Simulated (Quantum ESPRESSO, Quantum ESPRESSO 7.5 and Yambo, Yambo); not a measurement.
# Mg2Si (Fm-3m): G0W0 with Yambo, start to end

Wanted: ground state, empty states, screening and self-energy for Mg2Si (Fm-3m).

Program: Quantum ESPRESSO 7.5 and Yambo 5.3.0. Level of theory: PBE and many-body steps on it, plane waves. Results are calculated unless marked as measured.

**1. Starting point**

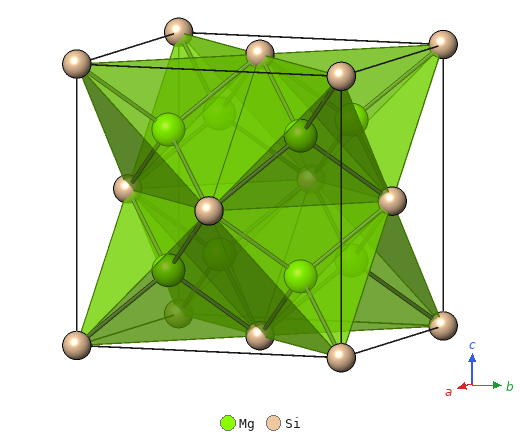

The starting structure, seen slightly off an axis (magnesium green, silicon light orange). This picture shows the conventional cell, with its axes. Some periodic images of atoms are drawn too.

The cell and positions come from the Crystallography Open Database and are kept as given unless a step says otherwise.

**2. Ground state**

This step: Quantum ESPRESSO 7.5; DFT, PBE, plane waves, norm-conserving pseudopotentials.

The ground-state density comes first.

Input file pw.in:

```
&control
  calculation = 'scf'
  prefix = 'x'
  outdir = 'o'
  pseudo_dir = 'pseudo'
/
&system
  ibrav = 0
  nat = 3
  ntyp = 2
  ecutwfc = 76.0
  nbnd = 17
  force_symmorphic = .true.
/
&electrons
  conv_thr = 1e-10
  electron_maxstep = 80
  mixing_beta = 0.5
/
ATOMIC_SPECIES
  Mg 24.305 Mg.upf
  Si 28.085 Si.upf
CELL_PARAMETERS angstrom
  -0.0000000000 3.1750000000 3.1750000000
  3.1750000000 -0.0000000000 3.1750000000
  3.1750000000 3.1750000000 -0.0000000000
ATOMIC_POSITIONS crystal
  Mg 0.2500000000 0.2500000000 0.2500000000
  Mg 0.7500000000 0.7500000000 0.7500000000
  Si 0.0000000000 0.0000000000 0.0000000000
K_POINTS automatic
  6 6 6 0 0 0
```

Command:

```console
> OMP_NUM_THREADS=1 mpirun -n 4 pw.x -nk 4 -in pw.in > pw.out
```

Output:

```text
Program PWSCF v.7.5 starts

     This program is part of the open-source Quantum ESPRESSO suite
     for quantum simulation of materials; please cite
         "P. Giannozzi et al., J. Phys.:Condens. Matter 21 395502 (2009);
         "P. Giannozzi et al., J. Phys.:Condens. Matter 29 465901 (2017);
         "P. Giannozzi et al., J. Chem. Phys. 152 154105 (2020);
     in publications or presentations arising from this work. More details at
     Message from routine setup:
     using ibrav=0 with symmetry is DISCOURAGED, use correct ibrav instead

     G-vector sticks info

     bravais-lattice index     =            0
     lattice parameter (alat)  =       8.4851  a.u.
     unit-cell volume          =     431.9742 (a.u.)^3
     number of atoms/cell      =            3
     number of atomic types    =            2
     number of electrons       =        24.00
     number of Kohn-Sham states=           17
     kinetic-energy cutoff     =      76.0000  Ry
     charge density cutoff     =     304.0000  Ry
     scf convergence threshold =      1.0E-10
     mixing beta               =       0.5000
     number of iterations used =            8  plain     mixing
     Exchange-correlation= PBE
                           (   1   4   3   4   0   0   0)

     celldm(1)=   8.485112  celldm(2)=   0.000000  celldm(3)=   0.000000
     celldm(4)=   0.000000  celldm(5)=   0.000000  celldm(6)=   0.000000

     crystal axes: (cart. coord. in units of alat)
               a(1) = (  -0.000000   0.707107   0.707107 )
               a(2) = (   0.707107  -0.000000   0.707107 )
               a(3) = (   0.707107   0.707107  -0.000000 )

     reciprocal axes: (cart. coord. in units 2 pi/alat)
               b(1) = ( -0.707107  0.707107  0.707107 )
               b(2) = (  0.707107 -0.707107  0.707107 )
               b(3) = (  0.707107  0.707107 -0.707107 )
     Pseudo is Norm-conserving, Zval = 10.0
     Generated using ONCVPSP code by D. R. Hamann
     Using radial grid of 1510 points,  4 beta functions with:
     Pseudo is Norm-conserving + core correction, Zval =  4.0
     Generated using ONCVPSP code by D. R. Hamann
     Using radial grid of 1510 points,  6 beta functions with:
     Mg               10.00    24.30500     Mg( 1.00)
     Si                4.00    28.08500     Si( 1.00)

     48 Sym. Ops., with inversion, found

   Cartesian axes

     site n.     atom                  positions (alat units)
         1        Mg     tau(   1) = (   0.3535534   0.3535534   0.3535534  )
         2        Mg     tau(   2) = (   1.0606602   1.0606602   1.0606602  )
         3        Si     tau(   3) = (   0.0000000   0.0000000   0.0000000  )

     number of k points=    16
                       cart. coord. in units 2pi/alat
        k(    1) = (   0.0000000   0.0000000   0.0000000), wk =   0.0092593
        k(    2) = (   0.1178511   0.1178511  -0.1178511), wk =   0.0740741
        k(    3) = (   0.2357023   0.2357023  -0.2357023), wk =   0.0740741
        k(    4) = (  -0.3535534  -0.3535534   0.3535534), wk =   0.0370370
        k(    5) = (   0.2357023   0.0000000  -0.0000000), wk =   0.0555556
        k(    6) = (   0.3535534   0.1178511  -0.1178511), wk =   0.2222222
        k(    7) = (  -0.2357023  -0.4714045   0.4714045), wk =   0.2222222
        k(    8) = (  -0.1178511  -0.3535534   0.3535534), wk =   0.2222222
        k(    9) = (   0.0000000  -0.2357023   0.2357023), wk =   0.1111111
        k(   10) = (   0.4714045   0.0000000  -0.0000000), wk =   0.0555556
     [... 4 further rows ...]
        k(   15) = (  -0.1178511  -0.3535534   0.5892557), wk =   0.2222222
        k(   16) = (  -0.7071068   0.2357023   0.0000000), wk =   0.1111111

     Dense  grid:    38781 G-vectors     FFT dimensions: (  48,  48,  48)

     Initial potential from superposition of free atoms

     starting charge      23.9978, renormalised to      24.0000
     Starting wfcs are   14 randomized atomic wfcs +    3 random wfcs

     per-process dynamical memory:    32.4 Mb

     Self-consistent Calculation

     iteration #  1     ecut=    76.00 Ry     beta= 0.50

     Threshold (ethr) on eigenvalues was too large:
     Diagonalizing with lowered threshold

     total energy              =    -246.05481017 Ry
     estimated scf accuracy    <       0.13670340 Ry

     iteration #  2     ecut=    76.00 Ry     beta= 0.50

     total energy              =    -246.07966411 Ry
     estimated scf accuracy    <       0.00524574 Ry

     iteration #  3     ecut=    76.00 Ry     beta= 0.50

     total energy              =    -246.07978566 Ry
     estimated scf accuracy    <       0.00130017 Ry

     iteration #  4     ecut=    76.00 Ry     beta= 0.50

     total energy              =    -246.07981387 Ry
     estimated scf accuracy    <       0.00001825 Ry

     iteration #  5     ecut=    76.00 Ry     beta= 0.50

     total energy              =    -246.07981792 Ry
     estimated scf accuracy    <       0.00000042 Ry

     iteration #  6     ecut=    76.00 Ry     beta= 0.50

     total energy              =    -246.07981798 Ry
     estimated scf accuracy    <       0.00000012 Ry

     iteration #  7     ecut=    76.00 Ry     beta= 0.50

     total energy              =    -246.07981801 Ry
     estimated scf accuracy    <          4.7E-09 Ry

     iteration #  8     ecut=    76.00 Ry     beta= 0.50

     total energy              =    -246.07981801 Ry
     estimated scf accuracy    <          3.1E-10 Ry

     iteration #  9     ecut=    76.00 Ry     beta= 0.50

     total energy              =    -246.07981801 Ry
     estimated scf accuracy    <          2.1E-10 Ry

     iteration # 10     ecut=    76.00 Ry     beta= 0.50

     End of self-consistent calculation

          k = 0.0000 0.0000 0.0000 (  4909 PWs)   bands (ev):

   -70.1138 -70.1107 -36.8900 -36.8900 -36.8900 -36.8756 -36.8756 -36.8756
    -3.2564   5.8639   5.8639   5.8639   7.7251   8.4277   8.4277   8.4277
    12.3402

          k = 0.1179 0.1179-0.1179 (  4834 PWs)   bands (ev):

   -70.1136 -70.1109 -36.8890 -36.8888 -36.8888 -36.8765 -36.8764 -36.8764
    -3.0084   4.1571   5.6161   5.6161   7.7811   8.8332   8.8332   9.6747
    10.7714

          k = 0.2357 0.2357-0.2357 (  4813 PWs)   bands (ev):

   -70.1130 -70.1115 -36.8865 -36.8863 -36.8863 -36.8789 -36.8789 -36.8789
    -2.3475   2.1103   5.2837   5.2837   7.2990   8.6822   8.6822  11.0727
    11.6509

          k =-0.3536-0.3536 0.3536 (  4850 PWs)   bands (ev):

     [... further k-points ...]

     highest occupied, lowest unoccupied level (ev):     5.8639    6.0666

!    total energy              =    -246.07981801 Ry
     estimated scf accuracy    <          4.1E-12 Ry

     The total energy is the sum of the following terms:
     one-electron contribution =    -192.31397285 Ry
     hartree contribution      =      92.43670466 Ry
     xc contribution           =     -34.81811872 Ry
     ewald contribution        =    -111.38443110 Ry

     convergence has been achieved in  10 iterations

     XML data file, charge density, pseudopotentials, collected wavefunctions

=------------------------------------------------------------------------------=
   JOB DONE.
=------------------------------------------------------------------------------=
```

Wall time 7.1 s (4 MPI ranks of Arm Neoverse V1, shared host); peak memory 0.29 GiB; 28 s of CPU time.

This step gave:

| Quantity | Value |
| --- | --- |
| total energy | -3348.0865 eV |
| gap | 0.2028 eV |
| k of the valence top | 0, 0, 0 |
| k of the conduction bottom | 0, -0.5, -0.5 |
| least direct gap | 1.861 eV |

The gap is indirect, with the least direct gap 1.66 eV higher.

**3. Bands along the symmetry lines**

Levels along a band path, at the cheap level, show where the edges lie and whether the meshes to come will hold them.

Input file pw.in:

```
&control
  calculation = 'bands'
  prefix = 'x'
  outdir = 'o'
  pseudo_dir = 'pseudo'
/
&system
  ibrav = 0
  nat = 3
  ntyp = 2
  ecutwfc = 76.0
  nbnd = 18
  force_symmorphic = .true.
/
&electrons
  conv_thr = 1e-9
  electron_maxstep = 80
  diago_full_acc = .true.
  diago_thr_init = 5e-6
/
ATOMIC_SPECIES
  Mg 24.305 Mg.upf
  Si 28.085 Si.upf
CELL_PARAMETERS angstrom
  -0.0000000000 3.1750000000 3.1750000000
  3.1750000000 -0.0000000000 3.1750000000
  3.1750000000 3.1750000000 -0.0000000000
ATOMIC_POSITIONS crystal
  Mg 0.2500000000 0.2500000000 0.2500000000
  Mg 0.7500000000 0.7500000000 0.7500000000
  Si 0.0000000000 0.0000000000 0.0000000000
K_POINTS crystal
  50
  0.00000000 0.00000000 0.00000000 1
  0.06250000 0.00000000 0.06250000 1
  0.12500000 0.00000000 0.12500000 1
  0.18750000 0.00000000 0.18750000 1
  0.25000000 0.00000000 0.25000000 1
  0.31250000 0.00000000 0.31250000 1
  0.37500000 0.00000000 0.37500000 1
  0.43750000 0.00000000 0.43750000 1
  0.50000000 0.00000000 0.50000000 1
  0.51562500 0.03125000 0.51562500 1
  0.53125000 0.06250000 0.53125000 1
  0.54687500 0.09375000 0.54687500 1
  0.56250000 0.12500000 0.56250000 1
  0.57812500 0.15625000 0.57812500 1
  0.59375000 0.18750000 0.59375000 1
  0.60937500 0.21875000 0.60937500 1
  0.62500000 0.25000000 0.62500000 1
  0.37500000 0.37500000 0.75000000 1
  0.32812500 0.32812500 0.65625000 1
  0.28125000 0.28125000 0.56250000 1
  0.23437500 0.23437500 0.46875000 1
  0.18750000 0.18750000 0.37500000 1
  0.14062500 0.14062500 0.28125000 1
  0.09375000 0.09375000 0.18750000 1
  0.04687500 0.04687500 0.09375000 1
  0.00000000 0.00000000 0.00000000 1
  0.06250000 0.06250000 0.06250000 1
  0.12500000 0.12500000 0.12500000 1
  0.18750000 0.18750000 0.18750000 1
  0.25000000 0.25000000 0.25000000 1
  0.31250000 0.31250000 0.31250000 1
  0.37500000 0.37500000 0.37500000 1
  0.43750000 0.43750000 0.43750000 1
  0.50000000 0.50000000 0.50000000 1
  0.50000000 0.46875000 0.53125000 1
  0.50000000 0.43750000 0.56250000 1
  0.50000000 0.40625000 0.59375000 1
  0.50000000 0.37500000 0.62500000 1
  0.50000000 0.34375000 0.65625000 1
  0.50000000 0.31250000 0.68750000 1
  0.50000000 0.28125000 0.71875000 1
  0.50000000 0.25000000 0.75000000 1
  0.50000000 0.21875000 0.71875000 1
  0.50000000 0.18750000 0.68750000 1
  0.50000000 0.15625000 0.65625000 1
  0.50000000 0.12500000 0.62500000 1
  0.50000000 0.09375000 0.59375000 1
  0.50000000 0.06250000 0.56250000 1
  0.50000000 0.03125000 0.53125000 1
  0.50000000 0.00000000 0.50000000 1
```

Output:

```text
[banner, memory and clock lines left out]
Program PWSCF v.7.5 starts

     Atomic positions and unit cell read from directory:
     o/x.save/

     Message from routine setup:
     using ibrav=0 with symmetry is DISCOURAGED, use correct ibrav instead

     G-vector sticks info

     bravais-lattice index     =            0
     lattice parameter (alat)  =       8.4851  a.u.
     unit-cell volume          =     431.9742 (a.u.)^3
     number of atoms/cell      =            3
     number of atomic types    =            2
     number of electrons       =        24.00
     number of Kohn-Sham states=           18
     kinetic-energy cutoff     =      76.0000  Ry
     charge density cutoff     =     304.0000  Ry
     Exchange-correlation= PBE
                           (   1   4   3   4   0   0   0)

     celldm(1)=   8.485112  celldm(2)=   0.000000  celldm(3)=   0.000000
     celldm(4)=   0.000000  celldm(5)=   0.000000  celldm(6)=   0.000000

     crystal axes: (cart. coord. in units of alat)
               a(1) = (  -0.000000   0.707107   0.707107 )
               a(2) = (   0.707107  -0.000000   0.707107 )
               a(3) = (   0.707107   0.707107  -0.000000 )

     reciprocal axes: (cart. coord. in units 2 pi/alat)
               b(1) = ( -0.707107  0.707107  0.707107 )
               b(2) = (  0.707107 -0.707107  0.707107 )
               b(3) = (  0.707107  0.707107 -0.707107 )
     Pseudo is Norm-conserving, Zval = 10.0
     Generated using ONCVPSP code by D. R. Hamann
     Using radial grid of 1510 points,  4 beta functions with:
     Pseudo is Norm-conserving + core correction, Zval =  4.0
     Generated using ONCVPSP code by D. R. Hamann
     Using radial grid of 1510 points,  6 beta functions with:
     Mg               10.00    24.30500     Mg( 1.00)
     Si                4.00    28.08500     Si( 1.00)

     48 Sym. Ops., with inversion, found

   Cartesian axes

     site n.     atom                  positions (alat units)
         1        Mg     tau(   1) = (   0.3535534   0.3535534   0.3535534  )
         2        Mg     tau(   2) = (   1.0606602   1.0606602   1.0606602  )
         3        Si     tau(   3) = (   0.0000000   0.0000000   0.0000000  )

     number of k points=    50
                       cart. coord. in units 2pi/alat
        k(    1) = (   0.0000000   0.0000000   0.0000000), wk =   0.0400000
        k(    2) = (   0.0000000   0.0883883   0.0000000), wk =   0.0400000
        k(    3) = (   0.0000000   0.1767767   0.0000000), wk =   0.0400000
[...]
[... 38 further rows ...]
        k(   49) = (   0.0441942   0.7071068   0.0000000), wk =   0.0400000
        k(   50) = (   0.0000000   0.7071068   0.0000000), wk =   0.0400000

     Dense  grid:    38781 G-vectors     FFT dimensions: (  48,  48,  48)

     The potential is recalculated from file :
     o/x.save/charge-density

     Starting wfcs are   14 randomized atomic wfcs +    4 random wfcs

     Band Structure Calculation

     End of band structure calculation

          k = 0.0000 0.0000 0.0000 (  4909 PWs)   bands (ev):

   -70.1138 -70.1107 -36.8900 -36.8900 -36.8900 -36.8756 -36.8756 -36.8756
    -3.2564   5.8639   5.8639   5.8639   7.7251   8.4277   8.4277   8.4277
    11.5363  11.5363

          k = 0.0000 0.0884 0.0000 (  4865 PWs)   bands (ev):

   -70.1138 -70.1108 -36.8900 -36.8900 -36.8890 -36.8761 -36.8755 -36.8755
[...]
10.9482  11.5931

          k = 0.0000 0.1768 0.0000 (  4841 PWs)   bands (ev):

[...]
10.1448  11.7634

          k =-0.0000 0.2652 0.0000 (  4837 PWs)   bands (ev):

[...]
k = 0.0000 0.4419-0.0000 (  4829 PWs)   bands (ev):

[...]
k =-0.0000 0.5303 0.0000 (  4840 PWs)   bands (ev):

[...]
k = 0.0000 0.6187-0.0000 (  4828 PWs)   bands (ev):

[...]
k = 0.4640 0.4640-0.0000 (  4826 PWs)   bands (ev):

[...]
k = 0.3315 0.3315-0.0000 (  4828 PWs)   bands (ev):

[...]
k = 0.3094 0.7071-0.0000 (  4838 PWs)   bands (ev):

[...]
k = 0.2210 0.7071-0.0000 (  4836 PWs)   bands (ev):

[...]
k = 0.1768 0.7071-0.0000 (  4840 PWs)   bands (ev):

[...]
k = 0.0442 0.7071 0.0000 (  4834 PWs)   bands (ev):

[...]
13.8208  14.2761

          k = 0.0000 0.7071 0.0000 (  4824 PWs)   bands (ev):

   -70.1128 -70.1118 -36.8937 -36.8915 -36.8915 -36.8738 -36.8738 -36.8723
    -1.2661   1.4251   3.9164   3.9164   6.0666   6.2711  13.8012  13.8012
    14.2737  14.2737

     XML data file, pseudopotentials, collected wavefunctions
```

Elapsed: 6.5 s, on 4 MPI ranks; peak memory 0.24 GiB.

Numbers from this step:

- gap: 0.2027 eV
- k of the valence top: 0, 0, 0
- k of the conduction bottom: 0.5, 0, 0.5
- least direct gap: 1.861 eV

The gap is 0.203 eV, as in the run before at this level.

Electronic bands along the path, in eV, zero at the top of the highest filled band:

```tsv
point	band 9	band 10	band 11	band 12	band 13	band 14	band 15	band 16
Γ	-9.12	0.00	0.00	0.00	1.86	2.56	2.56	2.56
X	-7.13	-4.44	-1.95	-1.95	0.20	0.41	7.94	7.94
U	-7.15	-4.01	-3.44	-1.63	0.70	2.98	5.86	6.08
jump to K	-7.15	-4.01	-3.44	-1.63	0.70	2.98	5.86	6.08
Γ	-9.12	0.00	0.00	0.00	1.86	2.56	2.56	2.56
L	-7.69	-4.76	-0.70	-0.70	1.25	2.55	2.55	5.01
W	-7.08	-3.60	-3.60	-2.66	2.67	3.57	3.57	3.90
X	-7.13	-4.44	-1.95	-1.95	0.20	0.41	7.94	7.94
```

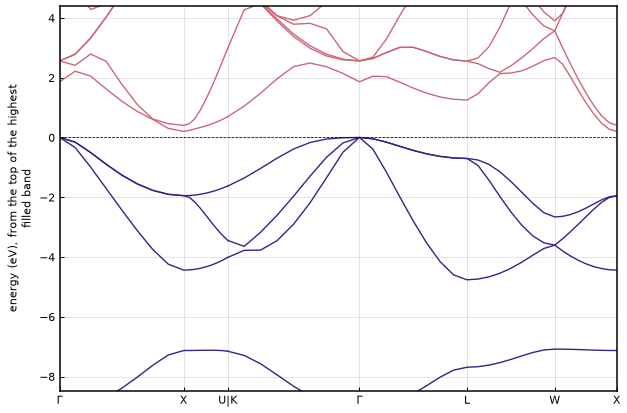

Electronic bands along the path; lines of filled and empty bands in two colours.

(Part 1 of 3 ends here.)

[Paths, hosts, dates, memory and timing lines, banners, echoed tables and standing remarks are left out of the program output.]

[Logs are printed without paths, hosts, clocks, repeated set-up lines and the standing remarks that a program may print on its own settings, such as how far it seeks lower states.]

[Runs of the session that timed out or met a known fault of the program may be left out.]

[Hosts, paths, dates, database ids (printed as entryN), source tags and the programs' standing remarks are cut or masked in the printed files.]
